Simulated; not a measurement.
**Optical response of a layer of SrGe2N2 (model structure)**

Aim: how much light one layer of SrGe2N2 (model structure) absorbs, and at which energies. The cell was made here by substitution or stacking, whether or not such a phase is known.

Program: an electronic-structure code. Level of theory: DFT, PBE, plane-wave PAW, default files, scalar-relativistic, independent-particle optical response without local fields. Results are calculated unless marked as measured.

## (1) Set-up

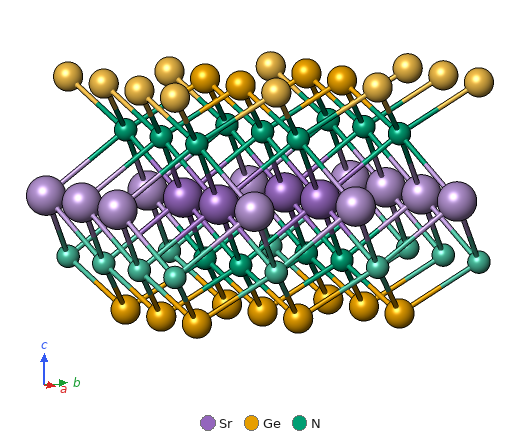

The cell as given, from the side, with the c axis up (strontium purple, germanium orange, nitrogen teal). 2×2×1 cells are drawn. Some periodic images of atoms are drawn too.

The cell holds 5 atoms: 1 Sr, 2 Ge and 2 N. Cell: a = 3.316 Å, b = 3.316 Å, c = 34.551 Å, α = 90.0°, β = 90.0°, γ = 120.0°. All Pb replaced by Ge in a single layer of SrPb2N2. Vacuum lies along c. The height across the vacuum is the one that the program set for its solve, not the one typed.

Structure file:

```cif
data_structure
_symmetry_space_group_name_H-M 'P 1'
_symmetry_Int_Tables_number 1
_cell_length_a 3.3159
_cell_length_b 3.3159
_cell_length_c 34.5505
_cell_angle_alpha 90.000
_cell_angle_beta 90.000
_cell_angle_gamma 120.000
_cell_volume 328.99
loop_
_atom_site_label
_atom_site_type_symbol
_atom_site_fract_x
_atom_site_fract_y
_atom_site_fract_z
_atom_site_occupancy
Sr1 Sr 0.66667 0.33333 0.31559 1
Ge2 Ge 0.00000 0.00000 0.23780 1
Ge3 Ge 0.33333 0.66667 0.39337 1
N4 N 0.00000 0.00000 0.35937 1
N5 N 0.33333 0.66667 0.27180 1
```

## (2) Relaxation

Spectra hang on bond lengths, so the cell is first brought to its minimum.

This step: DFT, PBE, plane-wave PAW, default files, scalar-relativistic, relaxation.

input.yaml

```yaml
crystal:
  lattice:
    - [3.31588164, 0.0, 0.0]
    - [-1.65794083, 2.87163774, 0.0]
    - [0.0, 0.0, 21.80736046]
  atoms:
    - { symbol: Sr, position: [0.66666667, 0.33333333, 0.5] }
    - { symbol: Ge, position: [0.0, 0.0, 0.37675559] }
    - { symbol: Ge, position: [0.33333333, 0.66666667, 0.62324441] }
    - { symbol: "N", position: [0.0, 0.0, 0.5693764] }
    - { symbol: "N", position: [0.33333333, 0.66666667, 0.4306236] }
  periodic: [true, true, false]
kpoints:
  mp_grid: { grid: [9, 9, 1] }
scf:
  occupations: { method: fermi_dirac, width: 0.05 }
hamiltonian:
  xc: pbe
  pseudopotentials: { kind: paw }
output:
  forces: true
  stress: true
relax:
  f_tol: 0.02
  max_steps: 50
  cell: {}
```

Run with:

```console
$ dft run input.yaml --threads 4 --pin off --max-ram 8192MiB --backend cpu --events-out ev --progress --plain --runs-dir out
```

Numbers of over 12 decimals in the logs are rounded to 6 here.

The program printed:

```text
Warning: crystal.periodic: the lattice vector that does not repeat stood 0.000° off the slab's normal, 21.807 Å along it as the deck builds it. The run solves the slab on a vector along the normal, 34.551 Å long, with every atom where it was (on the deck's vector they left 16.43 Å outside them, and the widest stretch free of ions among them is 1.51 Å). A fractional position that the run reports is one of the run's ce [...]
crystal.periodic: the lattice vector that does not repeat stood 0.000° off the slab's normal, 21.807 Å along it as the deck builds it. The run solves the slab on a vector along the normal, 34.551 Å long, with every atom where it was (on the deck's vector they left 16.43 Å outside them, and the widest stretch free of ions among them is 1.51 Å). A fractional position that the run reports is one of the run's cell, which [...]
Engine: dft, aarch64-unknown-linux-gnu
Pseudopotentials: kind: paw
Pseudopotential: Sr, paw, valence charge 10, recommended cutoff 420 eV (normal), Sr.paw
Pseudopotential: Ge, paw, valence charge 14, recommended cutoff 420 eV (normal), Ge.paw
Pseudopotential: N, paw, valence charge 5, recommended cutoff 420 eV (normal), N.paw
Functional definition: PBE
  parameter kappa = 0.804
  parameter beta = 0.066725
  exchange = pbe_x(kappa = kappa, mu = beta*pi^2/3)
  correlation = pbe_c(beta = beta)
Crystal: 5 atoms, lattice volume = 328.991 Å³
Basis set: ecut = 420 eV, 6559 PW (Γ), exchange–correlation on 48×48×480 points (8 copies of the dense FFT grid, shifted against one another)
Bands: 29, of which v1, the nominal top of the filled ones, is band 24 counted from 1 (23 counted from 0)
Symmetry: 12 space group operations
Space group: P-3m1 (ITA 164), of the structure as read, at distance tolerance 6.9e-5 Å
k-points: 12 of 81
Non-local potential: Sr, projectors of the file, l = 0: 3, l = 1: 2, l = 2: 2
Non-local potential: Ge, projectors of the file, l = 0: 2, l = 1: 2, l = 2: 3, l = 3: 1
Non-local potential: N, projectors of the file, l = 0: 2, l = 1: 2, l = 2: 1
PAW form: soft (Blöchl's): semilocal exchange-correlation on the pseudo side does not see the compensation charge
PAW one-centre angular grid: Sr, 110 points (default); XC on 64 Gauss nodes
PAW one-centre angular grid: Ge, 590 points (default); XC on 64 Gauss nodes
PAW one-centre angular grid: N, 110 points (default); XC on 64 Gauss nodes
Initial density: superposition of atomic densities (neutral atoms: chi_scale 0, normalization atom), corrected by the library's trained network
Initial wavefunctions: pseudopotential atomic-orbital guess
Functional: x = pbe(κ = 0.804, μ = 0.219515), c = pbe(β = 0.066725)
SCF iter   1: F=—  HF=-12902.130307 eV  |F-HF|=—  |Δ(HF+E_count)|=         —  Δρ=2.41e-3  dr2=2.61e-2  ethr=1.77e-3  ⟨swp⟩=15.9  Hψ=2727  notcnv=0
preconditioner: auto → Resta (q_TF=auto, 1.980 Å⁻¹)  ε∞=1.6  [insulator: Δε(μ)=2.013 eV  Ē_g=18.491 eV  σ=0.050 eV  W_gap=1.00  n_scr=20 (ndim 8)  ℏωp=13.9 eV  f_vac=0.728  D(μ)=0.00/eV (n_scr^D=0)  ε∞_Penn≈1.6  vacuum switching on, ρ_ref=2.5e-2 e/Å³]
SCF iter   2: F=—  HF=-12902.127676 eV  |F-HF|=—  |Δ(HF+E_count)|=   2.63e-3  Δρ=1.73e-3  dr2=1.49e-2  ethr=5.44e-5  ⟨swp⟩=3.2  Hψ=852  notcnv=0  defer=9
SCF iter   3: F=—  HF=-12902.126742 eV  |F-HF|=—  |Δ(HF+E_count)|=   9.34e-4  Δρ=9.56e-4  dr2=7.04e-3  ethr=3.10e-5  ⟨swp⟩=2.7  Hψ=529  notcnv=0  defer=9
SCF iter   4: F=—  HF=-12902.126067 eV  |F-HF|=—  |Δ(HF+E_count)|=   6.75e-4  Δρ=4.71e-4  dr2=8.61e-4  ethr=1.47e-5  ⟨swp⟩=2.7  Hψ=428  notcnv=0  defer=9
SCF iter   5: F=—  HF=-12902.126093 eV  |F-HF|=—  |Δ(HF+E_count)|=   2.56e-5  Δρ=1.34e-4  dr2=6.23e-5  ethr=1.79e-6  ⟨swp⟩=3.7  Hψ=706  notcnv=0  defer=9
SCF iter   6: F=—  HF=-12902.126070 eV  |F-HF|=—  |Δ(HF+E_count)|=   2.31e-5  Δρ=3.14e-5  dr2=2.41e-6  ethr=1.30e-7  ⟨swp⟩=2.8  Hψ=580  notcnv=0  defer=9
SCF iter   7: F=-12902.126076 eV  HF=-12902.126076 eV  |F-HF|=4.12e-8  |Δ(HF+E_count)|=   6.59e-6  Δρ=4.37e-6  dr2=3.63e-8  ethr=2.08e-10  ⟨swp⟩=6.8  Hψ=2404  notcnv=0
SCF 1 converged in 7 iterations: F = -12902.126076 eV  dr2 = 3.63e-8
  greatest PAW one-centre occupation: 0.998 electrons in one spin orbital (limit 2), on the Ge atom at site 2 (counted from 0), in its partial waves of l = 2
relax step   1: F+E_penalty+E_count = -12902.12607626 eV  Δ(F+E_penalty+E_count) = +0.000e0 eV  max|allowed force component| = 2.060e0 eV/Å  Δτ_max = 0.0000 Å  P = +1.907 N/m  Ω = 328.991 Å³  fix = [c, alpha, beta]  reactions: c +0.000 N/m  (7 SCF iters, dr2 threshold 1.00e-7 eV, accepted)
Crystal: 5 atoms, lattice volume = 332.671 Å³
Basis set: ecut = 420 eV, 6607 PW (Γ), exchange–correlation on 48×48×480 points (8 copies of the dense FFT grid, shifted against one another)
Initial density: handed on by an earlier stage of this run
Initial wavefunctions: those handed on with the density
iter 1 solved again at ethr=2.24e-3 eV; its pass at ethr=3.10e-3 eV (dr2=1.08e0 eV) is discarded
SCF iter   1: F=—  HF=-12902.722872 eV  |F-HF|=—  |Δ(HF+E_count)|=         —  Δρ=1.02e-2  dr2=1.07e0  ethr=2.24e-3  ⟨swp⟩=1.5  Hψ=2418  notcnv=0
preconditioner: auto → Resta (q_TF=auto, 1.976 Å⁻¹)  ε∞=1.6  [insulator: Δε(μ)=1.610 eV  Ē_g=18.521 eV  σ=0.050 eV  W_gap=1.00  n_scr=20 (ndim 8)  ℏωp=13.8 eV  f_vac=0.722  D(μ)=0.00/eV (n_scr^D=0)  ε∞_Penn≈1.6  vacuum switching on, ρ_ref=2.5e-2 e/Å³]
SCF iter   2: F=—  HF=-12902.582108 eV  |F-HF|=—  |Δ(HF+E_count)|=   1.41e-1  Δρ=4.15e-3  dr2=5.67e-1  ethr=2.23e-3  ⟨swp⟩=6.0  Hψ=989  notcnv=0  defer=6
SCF iter   3: F=—  HF=-12902.496581 eV  |F-HF|=—  |Δ(HF+E_count)|=   8.55e-2  Δρ=3.59e-3  dr2=5.06e-2  ethr=1.18e-3  ⟨swp⟩=4.5  Hψ=682  notcnv=0  defer=8
SCF iter   4: F=—  HF=-12902.488569 eV  |F-HF|=—  |Δ(HF+E_count)|=   8.01e-3  Δρ=1.73e-3  dr2=5.16e-3  ethr=1.05e-4  ⟨swp⟩=3.2  Hψ=675  notcnv=0  defer=8
SCF iter   5: F=—  HF=-12902.488603 eV  |F-HF|=—  |Δ(HF+E_count)|=   3.38e-5  Δρ=5.17e-4  dr2=3.62e-4  ethr=1.07e-5  ⟨swp⟩=3.0  Hψ=540  notcnv=0  defer=8
SCF iter   6: F=—  HF=-12902.488656 eV  |F-HF|=—  |Δ(HF+E_count)|=   5.35e-5  Δρ=7.72e-5  dr2=1.94e-5  ethr=7.55e-7  ⟨swp⟩=3.3  Hψ=735  notcnv=0  defer=8
SCF iter   7: F=—  HF=-12902.488656 eV  |F-HF|=—  |Δ(HF+E_count)|=   4.13e-7  Δρ=1.93e-5  dr2=7.48e-7  ethr=4.05e-8  ⟨swp⟩=3.0  Hψ=700  notcnv=0  defer=8
SCF iter   8: F=-12902.488656 eV  HF=-12902.488656 eV  |F-HF|=8.67e-8  |Δ(HF+E_count)|=   3.86e-7  Δρ=6.75e-6  dr2=1.00e-7  ethr=1.04e-9  ⟨swp⟩=7.8  Hψ=1838  notcnv=0
SCF 2 converged in 8 iterations: F = -12902.488656 eV  dr2 = 1.00e-7
[...]
SCF iter   1: F=—  HF=-12902.507795 eV  |F-HF|=—  |Δ(HF+E_count)|=         —  Δρ=6.99e-3  dr2=1.82e-1  ethr=3.75e-4  ⟨swp⟩=2.2  Hψ=2846  notcnv=0
preconditioner: auto → Resta (q_TF=auto, 1.990 Å⁻¹)  ε∞=1.6  [insulator: Δε(μ)=1.909 eV  Ē_g=18.415 eV  σ=0.050 eV  W_gap=1.00  n_scr=20 (ndim 8)  ℏωp=14.1 eV  f_vac=0.713  D(μ)=0.00/eV (n_scr^D=0)  ε∞_Penn≈1.6  vacuum switching on, ρ_ref=2.5e-2 e/Å³]
SCF iter   2: F=—  HF=-12902.487900 eV  |F-HF|=—  |Δ(HF+E_count)|=   1.99e-2  Δρ=6.08e-3  dr2=1.37e-1  ethr=3.75e-4  ⟨swp⟩=3.8  Hψ=666  notcnv=0
SCF iter   3: F=—  HF=-12902.470680 eV  |F-HF|=—  |Δ(HF+E_count)|=   1.72e-2  Δρ=2.30e-3  dr2=2.22e-2  ethr=2.86e-4  ⟨swp⟩=3.2  Hψ=597  notcnv=0  defer=6
SCF iter   4: F=—  HF=-12902.469303 eV  |F-HF|=—  |Δ(HF+E_count)|=   1.38e-3  Δρ=1.30e-3  dr2=5.33e-3  ethr=4.63e-5  ⟨swp⟩=2.8  Hψ=651  notcnv=0  defer=9
SCF iter   5: F=—  HF=-12902.468834 eV  |F-HF|=—  |Δ(HF+E_count)|=   4.69e-4  Δρ=4.28e-4  dr2=2.64e-4  ethr=1.11e-5  ⟨swp⟩=2.8  Hψ=520  notcnv=0  defer=9
SCF iter   6: F=—  HF=-12902.468797 eV  |F-HF|=—  |Δ(HF+E_count)|=   3.65e-5  Δρ=6.54e-5  dr2=1.67e-5  ethr=5.50e-7  ⟨swp⟩=3.6  Hψ=797  notcnv=0  defer=9
SCF iter   7: F=—  HF=-12902.468798 eV  |F-HF|=—  |Δ(HF+E_count)|=   4.21e-7  Δρ=1.69e-5  dr2=6.95e-7  ethr=3.48e-8  ⟨swp⟩=3.1  Hψ=598  notcnv=0  defer=9
SCF iter   8: F=-12902.468798 eV  HF=-12902.468798 eV  |F-HF|=2.75e-8  |Δ(HF+E_count)|=   1.02e-7  Δρ=5.29e-6  dr2=6.53e-8  ethr=1.04e-9  ⟨swp⟩=7.9  Hψ=1841  notcnv=0
SCF 3 converged in 8 iterations: F = -12902.468798 eV  dr2 = 6.53e-8
relax step   3: F+E_penalty+E_count = -12902.46879796 eV  Δ(F+E_penalty+E_count) = +1.986e-2 eV  max|allowed force component| = 7.613e-1 eV/Å  Δτ_max = 0.1389 Å  P = +0.127 N/m  Ω = 318.987 Å³  energy of the carried Pulay correction = +3.460e-3 eV  fix = [c, alpha, beta]  (8 SCF iters, dr2 threshold 5.00e-7 eV, rejected (line search))
[...]
relax step   4: F+E_penalty+E_count = -12902.52043300 eV  Δ(F+E_penalty+E_count) = -3.178e-2 eV  max|allowed force component| = 7.689e-2 eV/Å  Δτ_max = 0.0502 Å  P = +0.249 N/m  Ω = 321.964 Å³  energy of the carried Pulay correction = +2.419e-3 eV  fix = [c, alpha, beta]  reactions: c +0.000 N/m  (11 SCF iters, accepted)
[...]
relax step   5: F+E_penalty+E_count = -12902.52069710 eV  Δ(F+E_penalty+E_count) = -2.641e-4 eV  max|allowed force component| = 1.768e-2 eV/Å  Δτ_max = 0.0038 Å  P = -0.055 N/m  Ω = 322.904 Å³  energy of the carried Pulay correction = +2.093e-3 eV  fix = [c, alpha, beta]  reactions: c -0.000 N/m  (6 SCF iters, dr2 threshold 3.70e-7 eV, accepted)
[...]
relax step   6: F+E_penalty+E_count = -12902.52077310 eV  Δ(F+E_penalty+E_count) = -7.599e-5 eV  max|allowed force component| = 6.695e-4 eV/Å  Δτ_max = 0.0015 Å  P = +0.001 N/m  Ω = 322.766 Å³  energy of the carried Pulay correction = +2.140e-3 eV  fix = [c, alpha, beta]  reactions: c +0.000 N/m  (6 SCF iters, dr2 threshold 3.21e-9 eV, accepted)
Initial wavefunctions: pseudopotential atomic-orbital guess (no wavefunctions were taken with the density)
iter 1 solved again at ethr=1.06e-5 eV; its pass at ethr=3.10e-3 eV (dr2=5.09e-3 eV) is discarded
SCF iter   1: F=—  HF=-12902.518846 eV  |F-HF|=—  |Δ(HF+E_count)|=         —  Δρ=3.49e-5  dr2=8.29e-7  ethr=1.06e-5  ⟨swp⟩=4.6  Hψ=3986  notcnv=0
eigensolver tolerance schedule: the retry pair's looser diagonalisation over-reported the residual by 6144.11 of it (diagonalisation noise at an unbounded share of the residual, at the tolerance the schedule requests for it); recorded, not acted on — ethr = c·dr2/N_el stays at c = 1.0e-1
preconditioner: auto → Resta (q_TF=auto, 1.986 Å⁻¹)  ε∞=1.6  [insulator: Δε(μ)=1.687 eV  Ē_g=18.563 eV  σ=0.050 eV  W_gap=1.00  n_scr=20 (ndim 8)  ℏωp=14.0 eV  f_vac=0.720  D(μ)=0.00/eV (n_scr^D=0)  ε∞_Penn≈1.6  vacuum switching on, ρ_ref=2.5e-2 e/Å³]
SCF iter   2: F=—  HF=-12902.518804 eV  |F-HF|=—  |Δ(HF+E_count)|=   4.18e-5  Δρ=1.88e-5  dr2=1.16e-6  ethr=1.73e-9  ⟨swp⟩=6.7  Hψ=1527  notcnv=0
SCF iter   3: F=—  HF=-12902.518805 eV  |F-HF|=—  |Δ(HF+E_count)|=   1.34e-7  Δρ=1.14e-5  dr2=2.94e-7  ethr=1.73e-9  ⟨swp⟩=3.0  Hψ=542  notcnv=0
SCF iter   4: F=—  HF=-12902.518805 eV  |F-HF|=—  |Δ(HF+E_count)|=   1.50e-7  Δρ=6.82e-6  dr2=1.06e-7  ethr=6.12e-10  ⟨swp⟩=3.1  Hψ=583  notcnv=0
SCF iter   5: F=—  HF=-12902.518805 eV  |F-HF|=—  |Δ(HF+E_count)|=   2.33e-8  Δρ=2.68e-6  dr2=1.28e-8  ethr=2.20e-10  ⟨swp⟩=3.1  Hψ=565  notcnv=0
SCF iter   6: F=—  HF=-12902.518805 eV  |F-HF|=—  |Δ(HF+E_count)|=   1.10e-8  Δρ=1.34e-6  dr2=5.12e-9  ethr=2.66e-11  ⟨swp⟩=3.8  Hψ=801  notcnv=0
SCF iter   7: F=—  HF=-12902.518805 eV  |F-HF|=—  |Δ(HF+E_count)|=  4.69e-10  Δρ=5.55e-7  dr2=7.23e-10  ethr=1.07e-11  ⟨swp⟩=2.2  Hψ=493  notcnv=0
SCF iter   8: F=-12902.518805 eV  HF=-12902.518805 eV  |F-HF|=6.18e-11  |Δ(HF+E_count)|=  1.93e-10  Δρ=8.44e-8  dr2=1.47e-11  ethr=1.00e-12  ⟨swp⟩=10.7  Hψ=3127  notcnv=0
SCF 7 converged in 8 iterations: F = -12902.518805 eV  dr2 = 1.47e-11
relax step   7: F+E_penalty+E_count = -12902.51880481 eV  Δ(F+E_penalty+E_count) = +1.968e-3 eV  max|allowed force component| = 6.907e-4 eV/Å  Δτ_max = 0.0000 Å  P = -0.028 N/m  Ω = 322.766 Å³  fix = [c, alpha, beta]  reactions: c -0.000 N/m  stress off target by 2.79e-2 N/m on what of the cell is left free  SCF on the basis re-selected at this cell (its energy is not comparable with the rows above)  (8 SCF iters)
basis re-selected at this cell: Δ(F+E_penalty+E_count) = +1.968e-3 eV, ΔP = -0.029 N/m vs the last step (what re-selecting the basis moved, of the pressure what is left beyond the Pulay correction that the steps carried, after the strain that the cell walked since its last selection, with what the two solves' SCF thresholds leave and, on support functions, any second-order correction that the steps lacked; it is no m [...]
SCF converged after 8 iterations
Free energy (F): -12902.518805 eV
Harris-Foulkes:  -12902.518805 eV  (|F-HF|=6.18e-11)
Internal energy: -12902.518805 eV  (E = F + TS)
E sigma→0 (E₀):  -12902.518805 eV
Fermi energy:    -4.801312 eV
--- Per-component energies (eV) ---
  E_band       = -1014.734237
  E_kinetic    = 724.629117
  E_local      = -138069.802856  (includes V_loc(G=0)·N_el)
  E_nonlocal   = 1123.997103
  E_hartree    = 68169.766373
  E_xc         = -445.071974
  E_vxc        = -444.224572  (∫ρ·V_xc dr)
  E_paw        = -6979.983501  (= ΣΔE_a)
  E_vpaw       = -688.866735  (= ΣTr[D̂ρ^β])
  E_aug_tail   = 0.000845  (compensation charges beyond the density's cutoff)
  E_ewald      = 62573.946088
  E_smearing   = -0.000000  (= −TS)
  E_closure    = -0.000000  (closes the sum)
  Σ components = -12902.518805   (vs F -12902.518805, Δ=0.00e0)
--- Forces (eV/Å), atoms counted from 1 ---
  atom   1  Sr    -0.00000000     0.00000000     0.00000000
  atom   2  Ge     0.00000000     0.00000000    -0.00069067
  atom   3  Ge    -0.00000000    -0.00000000     0.00069067
  atom   4  N     -0.00000000    -0.00000000     0.00058119
  atom   5  N      0.00000000     0.00000000    -0.00058119
  max |Σ_I F_I| component: 1.39e-17 eV/Å
--- 2D stress c σ (N/m, compression-positive) ---
       -0.027942      -0.000000      -0.000000
       -0.000000      -0.027942       0.000000
       -0.000000       0.000000      -0.000000
  P = ½ c Tr σ = -0.0279 N/m
--- Relaxed structure (6 steps of the walk, 5 accepted, 1 SCFs on fresh bases) ---
  F+E_penalty+E_count = -12902.51880481 eV   max|allowed force component| = 6.907e-4 eV/Å   (the final SCF, on the basis selected at the relaxed cell)
  cell:  # Å, volume = 322.7660 Å³
    - [3.284363, 5.718623218909308e-9, 0]
    - [-1.642181, 2.844342, 0]
    - [0, 0, 34.550541]
  atoms:
    - { symbol: Sr, position: [0.666667, 0.333333, 0.315586] }
    - { symbol: Ge, position: [-8.310378598972251e-18, -2.240579172276388e-17, 0.233715] }
    - { symbol: Ge, position: [0.333333, 0.666667, 0.397457] }
    - { symbol: N, position: [-5.913337595486661e-18, -2.4802832711791532e-17, 0.366059] }
    - { symbol: N, position: [0.333333, 0.666667, 0.265113] }
```

Wall time 12 s (4 threads of Arm Neoverse V2, shared host); peak memory 0.68 GiB; 44 s of CPU time.

With the open boundary the program solves in a cell lengthened to 34.6 Å along the normal; volumes below are of that cell.

The steps of the relaxation:

```tsv
step	energy less that of the first step (eV)	largest force component (eV/Å)	volume (Å³)
1	0.0000	2.0604	328.99
2	-0.3626	0.2277	332.67
3	-0.3427	0.7613	318.99
4	-0.3944	0.0769	321.96
5	-0.3946	0.0177	322.90
6	-0.3947	0.0007	322.77
7*	-0.3927	0.0007	322.77
```

Relaxation steps marked * repeat the geometry before them on a plane-wave basis chosen anew for their cell, so energy and pressure can jump there. Relaxation step 3 was tried and not accepted.

Forces are held to the 12 operations that the run works with; a distortion that breaks them can't arise in this run.

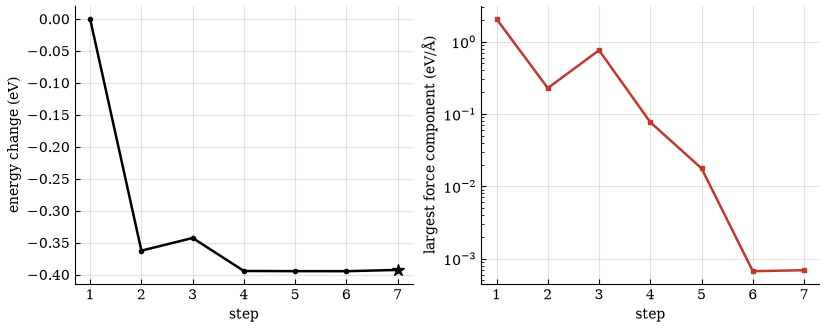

Energy and largest force along the relaxation. Stars mark steps on a basis chosen anew.

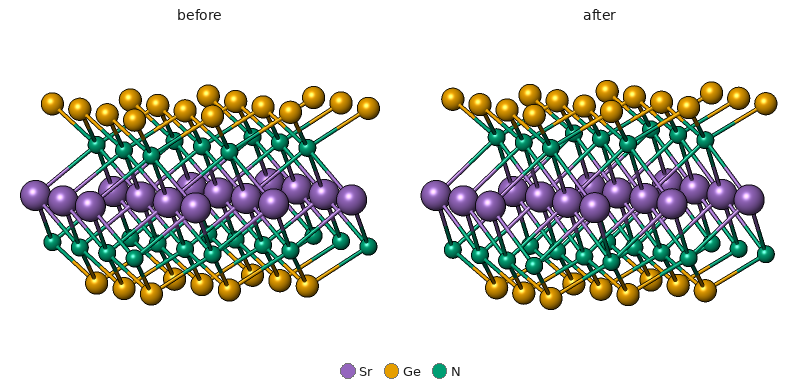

Before and after, at one scale.

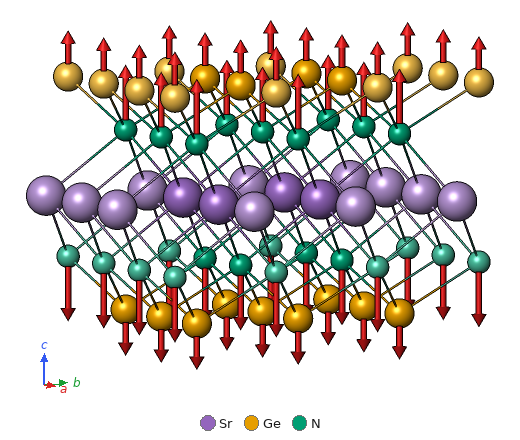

Displacements in the relaxation, exaggerated, measured against the changing cell; the longest in the cell stands for 0.23 Å. 2×2×1 cells are drawn. Some periodic images of atoms are drawn too.

```tsv
cell as run	before	after	change
a (Å)	3.316	3.284	-1.0 %
b (Å)	3.316	3.284	-1.0 %
```

The atoms that moved most (Å, along periodic axes as changes of fractional coordinates times the final cell, across vacuum about the mean position):

```tsv
atom	dx	dy	dz	length
N4	0.000	0.000	0.231	0.231
N5	0.000	0.000	-0.231	0.231
Ge2	0.000	0.000	-0.141	0.141
Ge3	0.000	0.000	0.141	0.141
```

The relaxed structure:

```xyz
5
Lattice="3.2844 0.0000 0.0000 -1.6422 2.8443 0.0000 0.0000 0.0000 34.5505" Properties=species:S:1:pos:R:3
Sr    1.6422    0.9481   10.9037
Ge    0.0000    0.0000    8.0750
Ge    0.0000    1.8962   13.7324
N     0.0000    0.0000   12.6475
N     0.0000    1.8962    9.1598
```

The relaxation ends with a largest force component of 6.9e-4 eV/Å.

(Part 1 of 2 ends here.)

[Logs are printed without paths, hosts, clocks, repeated set-up lines and the standing remarks that a program may print on its own settings, such as how far it seeks lower states.]

[Hosts, paths, dates, database ids (printed as entryN), source tags and the programs' standing remarks are cut or masked in the printed files.]
